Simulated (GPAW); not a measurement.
**AlP (F-43m): refractive index against wavelength**

The refractive index of AlP (F-43m) below the direct gap (3.16 eV on the mesh) is read from one computed spectrum, n = √(Re ε).

It takes space group F-43m (No. 216, cubic). Conventional cell: a = 5.451 Å, b = 5.451 Å, c = 5.451 Å, α = 90.00°, β = 90.00°, γ = 90.00°. P on site c has 4 Al at 2.36 Å as nearest neighbours. Around Al on site a lie 4 P at 2.36 Å.

Method: GPAW 26.7.0, LDA, RPA, k-mesh 11×11×11, local fields up to 50 eV, Lorentzian half width 0.15 eV.

Launch of the response step: `OMP_NUM_THREADS=1 python df.py`. The run took 23 s, its band step included, on 1 thread of Arm Neoverse V2, on a shared host.

```tsv
wavelength (nm)	photon energy E (eV)	n
2000	0.620	2.8498
1550	0.800	2.8641
1310	0.946	2.8788
1064	1.165	2.9062
850	1.459	2.9544
700	1.771	?
633	1.959	3.0758
```

In the single-oscillator model n² − 1 = E₀E_d/(E₀² − E²), so 1/(n² − 1) = E₀/E_d − E²/(E₀E_d) is linear in E².

Working, on the rows shown:

| x = E² (eV²) | y = 1/(n² − 1) |
| --- | --- |
| 0.384302 | 0.140423 |
| 0.639837 | 0.13883 |
| 0.895757 | 0.137221 |
| 1.35784 | 0.1343 |
| 2.12762 | 0.129392 |
| 3.83641 | 0.118196 |

Means: x̄ = 1.5403, ȳ = 0.13306. Σ(x − x̄)(y − ȳ) = -0.0529, Σ(x − x̄)² = 8.213. Slope = -0.0529 / 8.213 = -0.006441; intercept = ȳ − slope · x̄ = 0.14298. Turned back into n, the line misses the rows shown by at most 0.0012.

Question: Fill in the last column of the withheld row.

Answer: At x = 3.1372 the line gives y = 0.12277, that is 3.0241. The run gave 3.0234, so the interpolation is off by 0.00067, 0.3 % of the range in the table.

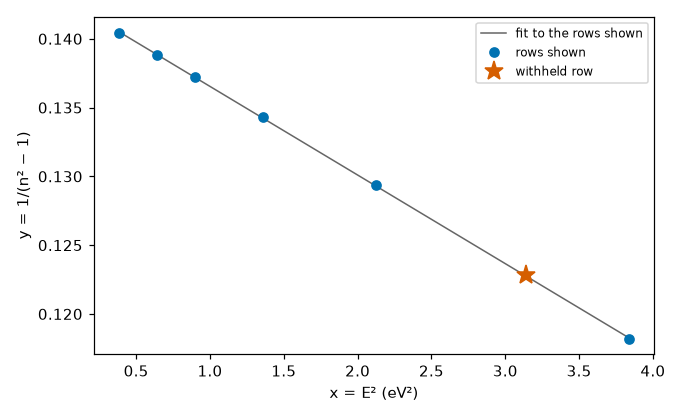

Refitted with all rows, the slope is -0.006433 and the intercept 0.14298. These give E₀ = √(intercept/−slope) = 4.71 eV and E_d = E₀/intercept = 33.0 eV; E₀ is 1.5 times the direct gap. The electronic limit at long wavelengths, without lattice vibrations, is n = √(1 + 1/intercept) = 2.827. The cell comes from an older database entry, whose edges can be off by a per cent or so. Excitons are left out; LDA gaps are as a rule too small. The values come from a sum over the points of one k-mesh and carry its error, which grows as the direct gap shrinks.

[Logs are printed without paths, hosts, clocks, repeated set-up lines and the standing remarks that a program may print on its own settings, such as how far it seeks lower states.]
